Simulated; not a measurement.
# AlN2H (singlet): B2PLYP, RKS PBE0, RPA-PBE over vertical spin and charge gaps and displaced geometries, cc-pVDZ

Aim: run AlN2H (singlet) with these functionals over vertical spin and charge gaps and displaced geometries, and hold them against the top wave-function level at the same points.

Program: an electronic-structure code, Gaussian basis. Level of theory: cc-pVDZ, all electrons in the functionals, frozen cores in the correlation of double hybrids and RPA. These are calculated values, not measurements.

The runs, in order: B2PLYP, RKS PBE0, RPA-PBE, at charge 0, singlet; charge 0, triplet; charge 1, doublet; displaced geometry v1; displaced geometry v2 (not every functional at every point).

21 further runs of the same task are left out: 1 for a known fault of the program, 9 that didn't finish, 11 set aside as unsound or not needed.

## 1. What is computed

The geometry is a PBE0/def2-TZVP stationary point (not a proven minimum).

4 atoms, charge 0, spin multiplicity 1.

Atoms are counted from 1 here; the program's logs count them from 0.

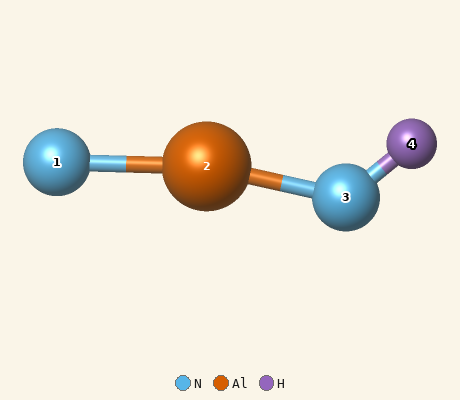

The geometry (nitrogen blue, aluminium orange, hydrogen purple); atoms are numbered from 1 in the order of the file.

No dispersion term is added.

The geometry shown and the zero of energy belong to the point charge 0, singlet. The yardstick, UCCSD(T), and other wave-function levels (R restricted, U unrestricted, valence and pair active spaces) come from earlier runs.

## 2. B2PLYP, charge 0, singlet

Contents of in.yaml:

```yaml
crystal:
  periodic: [false, false, false]
  atoms:
    - {symbol: N, position_ang: [0.000001, -0.146343, 2.357990]}
    - {symbol: Al, position_ang: [-0.000018, -0.038788, 0.578860]}
    - {symbol: N, position_ang: [-0.000004, -0.261109, -1.106120]}
    - {symbol: H, position_ang: [0.000020, 0.446240, -1.830730]}
basis:
  gaussian: {orbitals: cc-pVDZ}
magnetization: {spin_polarized: true, initial_magnetization: 0}
hamiltonian: {xc: {name: B2PLYP}}
correlation: {electrons: outside_noble_gas}
```

Launch:

```sh
dft run in.yaml --threads 1 --pin off --events-out ev --progress --plain --max-ram 2393MiB
```

The program printed:

```text
Functional definition: B2PLYP
  name "B2PLYP"
  cite "Grimme, J. Chem. Phys. 124, 034108 (2006) doi:10.1063/1.2148954"
  cite "Becke, Phys. Rev. A 38, 3098 (1988) doi:10.1103/PhysRevA.38.3098"
  cite "Lee, Yang & Parr, Phys. Rev. B 37, 785 (1988) doi:10.1103/PhysRevB.37.785"
  parameter a = 0.53
  parameter c = 0.27
  exchange = (1 - a)*b88_x + a*exact_x
  correlation = (1 - c)*lyp_c + c*(mp2_os + mp2_ss)
498 factors; integrals over basis functions are off by at most 1.0e-3 eV
mean field evaluation 1: about -9568.7379 eV, gradient 4.2e1 eV
mean field evaluation 2: about -9568.7384 eV, gradient 4.2e1 eV
mean field evaluation 4: about -9573.4158 eV, gradient 2.4e1 eV
mean field evaluation 8: about -9577.3873 eV, gradient 2.9e-1 eV
mean field evaluation 16: about -9577.3879 eV, gradient 8.4e-4 eV
mean field evaluation 32: about -9578.7525 eV, gradient 3.6e-2 eV
mean field evaluation 64: about -9578.6630 eV, gradient 2.6e-1 eV
mean field evaluation 96: about -9574.6446 eV, gradient 2.5e1 eV
mean field evaluation 128: about -9578.6380 eV, gradient 3.6e-1 eV
mean field evaluation 160: about -9578.6327 eV, gradient 3.4e-3 eV
mean field evaluation 192: about -9578.8320 eV, gradient 2.6e-2 eV
mean field evaluation 224: about -9523.3539 eV, gradient 7.5e1 eV
mean field evaluation 256: about -9565.5265 eV, gradient 1.8e1 eV
mean field evaluation 288: about -9578.8321 eV, gradient 4.1e-2 eV
mean field -9578.83232659 eV, -352.0155952365 hartree, gradient 2.1e-6 eV, S^2 1.146097; 15 other end points of the search recorded, 0 dependent functions left out
7 core orbitals not correlated: weight in the atoms' cores, before any rotation towards them, 1.000 or more for the frozen orbitals, at most 0.000 for the correlated occupied ones
reference -9578.83245609 eV, -352.0155999954 hartree; 7, 7 occupied and 37, 37 virtual orbitals, 498 factors
second order -11.79936468 eV of doubles, -0.00000000 eV of singles
Total energy: -9582.01828455 eV, -352.1326770320 hartree
```

Wall time 21 s (1 thread of Arm Neoverse V2, shared host).

From the report: ⟨S²⟩ of the determinant 1.146 (pure singlet: 0.00). The determinant is far from a pure spin state, so its energy mixes those of several spin states (harmless only where they are near-degenerate, as at dissociation).

## 3. B2PLYP, charge 0, triplet

Changes to in.yaml since step 2:

```diff
@@ -9,3 +9,3 @@
   gaussian: {orbitals: cc-pVDZ}
-magnetization: {spin_polarized: true, initial_magnetization: 0}
+magnetization: {spin_polarized: true, initial_magnetization: 2}
 hamiltonian: {xc: {name: B2PLYP}}
```

The command is unchanged.

The program printed:

```text
Functional definition: B2PLYP
  name "B2PLYP"
  cite "Grimme, J. Chem. Phys. 124, 034108 (2006) doi:10.1063/1.2148954"
  cite "Becke, Phys. Rev. A 38, 3098 (1988) doi:10.1103/PhysRevA.38.3098"
  cite "Lee, Yang & Parr, Phys. Rev. B 37, 785 (1988) doi:10.1103/PhysRevB.37.785"
  parameter a = 0.53
  parameter c = 0.27
  exchange = (1 - a)*b88_x + a*exact_x
  correlation = (1 - c)*lyp_c + c*(mp2_os + mp2_ss)
498 factors; integrals over basis functions are off by at most 1.0e-3 eV
mean field evaluation 1: about -9570.8553 eV, gradient 4.2e1 eV
mean field evaluation 2: about -9570.8563 eV, gradient 4.2e1 eV
mean field evaluation 4: about -9577.4425 eV, gradient 1.6e1 eV
mean field evaluation 8: about -9579.3239 eV, gradient 6.2e-1 eV
mean field evaluation 16: about -9579.3484 eV, gradient 3.7e-2 eV
mean field evaluation 32: about -9579.3486 eV, gradient 5.8e-6 eV
mean field evaluation 64: about -9540.9002 eV, gradient 6.0e1 eV
mean field evaluation 96: about -9578.3383 eV, gradient 4.1e0 eV
mean field -9579.34861038 eV, -352.0345683159 hartree, gradient 3.8e-6 eV, S^2 2.109693; 7 other end points of the search recorded, 0 dependent functions left out
7 core orbitals not correlated: weight in the atoms' cores, before any rotation towards them, 1.000 or more for the frozen orbitals, at most 0.000 for the correlated occupied ones
reference -9579.34874012 eV, -352.0345730835 hartree; 8, 6 occupied and 36, 38 virtual orbitals, 498 factors
second order -11.83982046 eV of doubles, -0.00000000 eV of singles
Total energy: -9582.54549164 eV, -352.1520515351 hartree
```

Run time: 6 s. Hardware: 1 thread of Arm Neoverse V2, shared host.

From the report: ⟨S²⟩ of the determinant 2.110 (pure triplet: 2.00).

From charge 0, singlet: -50.9 kJ/mol.

## 4. B2PLYP, charge 1, doublet

Changes to in.yaml since step 3:

```diff
@@ -9,3 +9,4 @@
   gaussian: {orbitals: cc-pVDZ}
-magnetization: {spin_polarized: true, initial_magnetization: 2}
+total_charge: 1
+magnetization: {spin_polarized: true, initial_magnetization: 1}
 hamiltonian: {xc: {name: B2PLYP}}
```

Same command.

The program printed:

```text
Functional definition: B2PLYP
  name "B2PLYP"
  cite "Grimme, J. Chem. Phys. 124, 034108 (2006) doi:10.1063/1.2148954"
  cite "Becke, Phys. Rev. A 38, 3098 (1988) doi:10.1103/PhysRevA.38.3098"
  cite "Lee, Yang & Parr, Phys. Rev. B 37, 785 (1988) doi:10.1103/PhysRevB.37.785"
  parameter a = 0.53
  parameter c = 0.27
  exchange = (1 - a)*b88_x + a*exact_x
  correlation = (1 - c)*lyp_c + c*(mp2_os + mp2_ss)
498 factors; integrals over basis functions are off by at most 1.0e-3 eV
mean field evaluation 1: about -9546.9208 eV, gradient 6.1e1 eV
mean field evaluation 2: about -9546.9211 eV, gradient 6.1e1 eV
mean field evaluation 4: about -9561.6534 eV, gradient 2.5e1 eV
mean field evaluation 8: about -9561.6534 eV, gradient 2.5e1 eV
mean field evaluation 16: about -9571.3581 eV, gradient 4.8e-1 eV
mean field evaluation 32: about -9571.4275 eV, gradient 1.4e-1 eV
mean field evaluation 64: about -9570.8484 eV, gradient 7.8e-4 eV
mean field evaluation 96: about -9570.8218 eV, gradient 2.8e-2 eV
mean field evaluation 128: about -9484.2077 eV, gradient 8.1e1 eV
mean field -9571.42819631 eV, -351.7434984674 hartree, gradient 2.8e-6 eV, S^2 1.760998; 9 other end points of the search recorded, 0 dependent functions left out
7 core orbitals not correlated: weight in the atoms' cores, before any rotation towards them, 1.000 or more for the frozen orbitals, at most 0.000 for the correlated occupied ones
reference -9571.42832318 eV, -351.7435031297 hartree; 7, 6 occupied and 37, 38 virtual orbitals, 498 factors
second order -9.04749533 eV of doubles, -0.00000000 eV of singles
Total energy: -9573.87114692 eV, -351.8332752463 hartree
```

It took 12 s on 1 thread of Arm Neoverse V2, shared host.

From the report: ⟨S²⟩ of the determinant 1.761 (pure doublet: 0.75). The determinant is far from a pure spin state, so its energy mixes those of several spin states (harmless only where they are near-degenerate, as at dissociation).

From charge 0, singlet: +786.1 kJ/mol.

## 5. B2PLYP, displaced geometry v1

Contents of in.yaml:

```yaml
crystal:
  periodic: [false, false, false]
  atoms:
    - {symbol: N, position_ang: [0.002338, -0.148188, 2.380211]}
    - {symbol: Al, position_ang: [0.001486, -0.056775, 0.589928]}
    - {symbol: N, position_ang: [0.049464, -0.219786, -1.137665]}
    - {symbol: H, position_ang: [-0.053289, 0.424749, -1.832473]}
basis:
  gaussian: {orbitals: cc-pVDZ}
magnetization: {spin_polarized: true, initial_magnetization: 0}
hamiltonian: {xc: {name: B2PLYP}}
correlation: {electrons: outside_noble_gas}
```

The command is unchanged.

The program printed:

```text
Functional definition: B2PLYP
  name "B2PLYP"
  cite "Grimme, J. Chem. Phys. 124, 034108 (2006) doi:10.1063/1.2148954"
  cite "Becke, Phys. Rev. A 38, 3098 (1988) doi:10.1103/PhysRevA.38.3098"
  cite "Lee, Yang & Parr, Phys. Rev. B 37, 785 (1988) doi:10.1103/PhysRevB.37.785"
  parameter a = 0.53
  parameter c = 0.27
  exchange = (1 - a)*b88_x + a*exact_x
  correlation = (1 - c)*lyp_c + c*(mp2_os + mp2_ss)
498 factors; integrals over basis functions are off by at most 7.4e-4 eV
mean field evaluation 1: about -9568.0867 eV, gradient 4.2e1 eV
mean field evaluation 2: about -9568.0867 eV, gradient 4.2e1 eV
mean field evaluation 4: about -9573.0722 eV, gradient 2.4e1 eV
mean field evaluation 8: about -9577.2464 eV, gradient 1.7e-1 eV
mean field evaluation 16: about -9577.2476 eV, gradient 2.4e-2 eV
mean field evaluation 32: about -9577.5911 eV, gradient 3.2e0 eV
mean field evaluation 64: about -9578.6097 eV, gradient 2.1e-1 eV
mean field evaluation 96: about -9572.8066 eV, gradient 3.1e1 eV
mean field evaluation 128: about -9578.7450 eV, gradient 1.8e-1 eV
mean field evaluation 160: about -9578.0799 eV, gradient 5.6e0 eV
mean field evaluation 192: about -9530.1607 eV, gradient 6.4e1 eV
mean field -9578.74681242 eV, -352.0124526488 hartree, gradient 2.0e-6 eV, S^2 1.144705; 9 other end points of the search recorded, 0 dependent functions left out
7 core orbitals not correlated: weight in the atoms' cores, before any rotation towards them, 1.000 or more for the frozen orbitals, at most 0.000 for the correlated occupied ones
reference -9578.74694085 eV, -352.0124573683 hartree; 7, 7 occupied and 37, 37 virtual orbitals, 498 factors
second order -11.75975456 eV of doubles, -0.00000000 eV of singles
Total energy: -9581.92207458 eV, -352.1291413807 hartree
```

Wall time 14 s (1 thread of Arm Neoverse V2, shared host).

From the report: ⟨S²⟩ of the determinant 1.145 (pure singlet: 0.00). The determinant is far from a pure spin state, so its energy mixes those of several spin states (harmless only where they are near-degenerate, as at dissociation).

From charge 0, singlet: +9.3 kJ/mol.

## 6. B2PLYP, displaced geometry v2

Contents of in.yaml:

```yaml
crystal:
  periodic: [false, false, false]
  atoms:
    - {symbol: N, position_ang: [0.101610, -0.030372, 1.792122]}
    - {symbol: Al, position_ang: [-0.063283, 0.085557, 0.024585]}
    - {symbol: N, position_ang: [0.013351, -0.169188, -1.668575]}
    - {symbol: H, position_ang: [0.096484, 0.482891, -2.374971]}
basis:
  gaussian: {orbitals: cc-pVDZ}
magnetization: {spin_polarized: true, initial_magnetization: 0}
hamiltonian: {xc: {name: B2PLYP}}
correlation: {electrons: outside_noble_gas}
```

Launched as before.

The program printed:

```text
Functional definition: B2PLYP
  name "B2PLYP"
  cite "Grimme, J. Chem. Phys. 124, 034108 (2006) doi:10.1063/1.2148954"
  cite "Becke, Phys. Rev. A 38, 3098 (1988) doi:10.1103/PhysRevA.38.3098"
  cite "Lee, Yang & Parr, Phys. Rev. B 37, 785 (1988) doi:10.1103/PhysRevB.37.785"
  parameter a = 0.53
  parameter c = 0.27
  exchange = (1 - a)*b88_x + a*exact_x
  correlation = (1 - c)*lyp_c + c*(mp2_os + mp2_ss)
498 factors; integrals over basis functions are off by at most 7.9e-4 eV
mean field evaluation 1: about -9568.3015 eV, gradient 4.2e1 eV
mean field evaluation 2: about -9568.3024 eV, gradient 4.2e1 eV
mean field evaluation 4: about -9573.1199 eV, gradient 2.5e1 eV
mean field evaluation 8: about -9577.3013 eV, gradient 1.8e-1 eV
mean field evaluation 16: about -9577.3015 eV, gradient 6.3e-3 eV
mean field evaluation 32: about -9577.3016 eV, gradient 1.0e-5 eV
mean field evaluation 64: about -9578.5968 eV, gradient 2.0e-1 eV
mean field evaluation 96: about -9574.6460 eV, gradient 2.5e1 eV
mean field evaluation 128: about -9578.7863 eV, gradient 2.1e-1 eV
mean field evaluation 160: about -9578.7749 eV, gradient 3.0e-1 eV
mean field evaluation 192: about -9578.7865 eV, gradient 6.7e-2 eV
mean field evaluation 224: about -9563.2521 eV, gradient 3.1e1 eV
mean field -9578.78703378 eV, -352.0139307563 hartree, gradient 2.1e-6 eV, S^2 1.204696; 13 other end points of the search recorded, 0 dependent functions left out
7 core orbitals not correlated: weight in the atoms' cores, before any rotation towards them, 1.000 or more for the frozen orbitals, at most 0.000 for the correlated occupied ones
reference -9578.78716318 eV, -352.0139355116 hartree; 7, 7 occupied and 37, 37 virtual orbitals, 498 factors
second order -11.41168131 eV of doubles, -0.00000000 eV of singles
Total energy: -9581.86831713 eV, -352.1271658309 hartree
```

Wall time 18 s (1 thread of Arm Neoverse V2, shared host).

From the report: ⟨S²⟩ of the determinant 1.205 (pure singlet: 0.00). The determinant is far from a pure spin state, so its energy mixes those of several spin states (harmless only where they are near-degenerate, as at dissociation).

From charge 0, singlet: +14.5 kJ/mol.

## 7. RKS PBE0, charge 0, singlet

Contents of in.yaml:

```yaml
crystal:
  periodic: [false, false, false]
  atoms:
    - {symbol: N, position_ang: [0.000001, -0.146343, 2.357990]}
    - {symbol: Al, position_ang: [-0.000018, -0.038788, 0.578860]}
    - {symbol: N, position_ang: [-0.000004, -0.261109, -1.106120]}
    - {symbol: H, position_ang: [0.000020, 0.446240, -1.830730]}
basis:
  gaussian: {orbitals: cc-pVDZ}
hamiltonian: {xc: {name: PBE0}}
```

Same command.

The program printed:

```text
Functional definition: PBE0
  name "PBE0"
  cite "Adamo & Barone, J. Chem. Phys. 110, 6158 (1999) doi:10.1063/1.478522"
  cite "Perdew, Burke & Ernzerhof, Phys. Rev. Lett. 77, 3865 (1996) doi:10.1103/PhysRevLett.77.3865"
  parent pbe
  parameter a = 0.25
  parameter kappa = 0.804
  parameter beta = 0.06672455060314922
  exchange = (1 - a)*pbe_x(kappa = kappa, mu = beta*pi^2/3) + a*exact_x
  correlation = pbe_c(beta = beta)
498 factors; integrals over basis functions are off by at most 1.0e-3 eV
mean field evaluation 1: about -9568.2500 eV, gradient 6.8e1 eV
mean field evaluation 2: about -9468.6554 eV, gradient 1.5e2 eV
mean field evaluation 4: about -9568.5410 eV, gradient 6.5e1 eV
mean field evaluation 8: about -9580.2607 eV, gradient 2.7e-1 eV
mean field evaluation 16: about -9580.2610 eV, gradient 4.7e-4 eV
mean field evaluation 32: about -9580.1865 eV, gradient 1.2e0 eV
mean field -9580.26096991 eV, -352.0680969099 hartree, gradient 1.3e-5 eV, S^2 0.000000; 2 other end points of the search recorded, 0 dependent functions left out
reference -9580.26099528 eV, -352.0680978423 hartree; 14, 14 occupied and 37, 37 virtual orbitals, 498 factors
Total energy: -9580.26099528 eV, -352.0680978423 hartree
```

It took 1.1 s on 1 thread of Arm Neoverse V2, shared host.

## 8. RKS PBE0, displaced geometry v1

Contents of in.yaml:

```yaml
crystal:
  periodic: [false, false, false]
  atoms:
    - {symbol: N, position_ang: [0.002338, -0.148188, 2.380211]}
    - {symbol: Al, position_ang: [0.001486, -0.056775, 0.589928]}
    - {symbol: N, position_ang: [0.049464, -0.219786, -1.137665]}
    - {symbol: H, position_ang: [-0.053289, 0.424749, -1.832473]}
basis:
  gaussian: {orbitals: cc-pVDZ}
hamiltonian: {xc: {name: PBE0}}
```

Launched as before.

The program printed:

```text
Functional definition: PBE0
  name "PBE0"
  cite "Adamo & Barone, J. Chem. Phys. 110, 6158 (1999) doi:10.1063/1.478522"
  cite "Perdew, Burke & Ernzerhof, Phys. Rev. Lett. 77, 3865 (1996) doi:10.1103/PhysRevLett.77.3865"
  parent pbe
  parameter a = 0.25
  parameter kappa = 0.804
  parameter beta = 0.06672455060314922
  exchange = (1 - a)*pbe_x(kappa = kappa, mu = beta*pi^2/3) + a*exact_x
  correlation = pbe_c(beta = beta)
498 factors; integrals over basis functions are off by at most 7.4e-4 eV
mean field evaluation 1: about -9567.5476 eV, gradient 6.9e1 eV
mean field evaluation 2: about -9461.4525 eV, gradient 1.6e2 eV
mean field evaluation 4: about -9559.5372 eV, gradient 8.1e1 eV
mean field evaluation 8: about -9580.1386 eV, gradient 8.7e-2 eV
mean field evaluation 16: about -9579.7760 eV, gradient 7.7e0 eV
mean field -9580.13865031 eV, -352.0636017478 hartree, gradient 8.1e-6 eV, S^2 0.000000; 2 other end points of the search recorded, 0 dependent functions left out
reference -9580.13867543 eV, -352.0636026707 hartree; 14, 14 occupied and 37, 37 virtual orbitals, 498 factors
Total energy: -9580.13867543 eV, -352.0636026707 hartree
```

Wall time 1.3 s (1 thread of Arm Neoverse V2, shared host).

From charge 0, singlet: +11.8 kJ/mol.

## 9. RKS PBE0, displaced geometry v2

Contents of in.yaml:

```yaml
crystal:
  periodic: [false, false, false]
  atoms:
    - {symbol: N, position_ang: [0.101610, -0.030372, 1.792122]}
    - {symbol: Al, position_ang: [-0.063283, 0.085557, 0.024585]}
    - {symbol: N, position_ang: [0.013351, -0.169188, -1.668575]}
    - {symbol: H, position_ang: [0.096484, 0.482891, -2.374971]}
basis:
  gaussian: {orbitals: cc-pVDZ}
hamiltonian: {xc: {name: PBE0}}
```

Same command.

The program printed:

```text
Functional definition: PBE0
  name "PBE0"
  cite "Adamo & Barone, J. Chem. Phys. 110, 6158 (1999) doi:10.1063/1.478522"
  cite "Perdew, Burke & Ernzerhof, Phys. Rev. Lett. 77, 3865 (1996) doi:10.1103/PhysRevLett.77.3865"
  parent pbe
  parameter a = 0.25
  parameter kappa = 0.804
  parameter beta = 0.06672455060314922
  exchange = (1 - a)*pbe_x(kappa = kappa, mu = beta*pi^2/3) + a*exact_x
  correlation = pbe_c(beta = beta)
498 factors; integrals over basis functions are off by at most 7.9e-4 eV
mean field evaluation 1: about -9567.7508 eV, gradient 6.9e1 eV
mean field evaluation 2: about -9465.3773 eV, gradient 1.5e2 eV
mean field evaluation 4: about -9564.8520 eV, gradient 7.3e1 eV
mean field evaluation 8: about -9580.1760 eV, gradient 1.4e-1 eV
mean field evaluation 16: about -9579.7956 eV, gradient 7.7e0 eV
mean field -9580.17613898 eV, -352.0649794311 hartree, gradient 1.4e-5 eV, S^2 0.000000; 2 other end points of the search recorded, 0 dependent functions left out
reference -9580.17616457 eV, -352.0649803712 hartree; 14, 14 occupied and 37, 37 virtual orbitals, 498 factors
Total energy: -9580.17616457 eV, -352.0649803712 hartree
```

Run time: 1.3 s. Hardware: 1 thread of Arm Neoverse V2, shared host.

From charge 0, singlet: +8.2 kJ/mol.

## 10. RPA-PBE, charge 0, singlet

Contents of in.yaml:

```yaml
crystal:
  periodic: [false, false, false]
  atoms:
    - {symbol: N, position_ang: [0.000001, -0.146343, 2.357990]}
    - {symbol: Al, position_ang: [-0.000018, -0.038788, 0.578860]}
    - {symbol: N, position_ang: [-0.000004, -0.261109, -1.106120]}
    - {symbol: H, position_ang: [0.000020, 0.446240, -1.830730]}
basis:
  gaussian: {orbitals: cc-pVDZ}
magnetization: {spin_polarized: true, initial_magnetization: 0}
hamiltonian: {xc: {name: PBE}}
correlation: {method: rpa, electrons: outside_noble_gas}
```

The command is unchanged.

The program printed:

```text
Functional definition: PBE
  name "PBE"
  cite "Perdew, Burke & Ernzerhof, Phys. Rev. Lett. 77, 3865 (1996) doi:10.1103/PhysRevLett.77.3865"
  parent pbe
  parameter kappa = 0.804
  parameter beta = 0.06672455060314922
  exchange = pbe_x(kappa = kappa, mu = beta*pi^2/3)
  correlation = pbe_c(beta = beta)
498 factors; integrals over basis functions are off by at most 1.0e-3 eV
mean field evaluation 1: about -9562.7031 eV, gradient 5.8e1 eV
mean field evaluation 2: about -9562.7002 eV, gradient 5.8e1 eV
mean field evaluation 4: about -9505.4673 eV, gradient 8.8e1 eV
mean field evaluation 8: about -9579.9626 eV, gradient 3.8e0 eV
mean field evaluation 16: about -9580.5149 eV, gradient 1.2e0 eV
mean field evaluation 32: about -9581.2268 eV, gradient 2.7e-1 eV
mean field evaluation 64: about -9581.2208 eV, gradient 5.2e-1 eV
mean field evaluation 96: about -9577.1616 eV, gradient 2.2e1 eV
mean field evaluation 128: about -9581.2307 eV, gradient 1.4e-1 eV
mean field evaluation 160: about -9580.3998 eV, gradient 2.1e-1 eV
mean field evaluation 192: about -9500.5751 eV, gradient 8.7e1 eV
mean field -9581.23100863 eV, -352.1037451754 hartree, gradient 1.7e-6 eV, S^2 1.012805; 14 other end points of the search recorded, 0 dependent functions left out
7 core orbitals not correlated: weight in the atoms' cores, before any rotation towards them, 1.000 or more for the frozen orbitals, at most 0.000 for the correlated occupied ones
reference -9556.13207964 eV, -351.1813765478 hartree; 7, 7 occupied and 37, 37 virtual orbitals, 498 factors
Total energy: -9572.79132406 eV, -351.7935924882 hartree
```

Run time: 13 s. Hardware: 1 thread of Arm Neoverse V2, shared host.

From the report: ⟨S²⟩ of the determinant 1.013 (pure singlet: 0.00). The determinant is far from a pure spin state, so its energy mixes those of several spin states (harmless only where they are near-degenerate, as at dissociation).

[end of part 1 of 2]
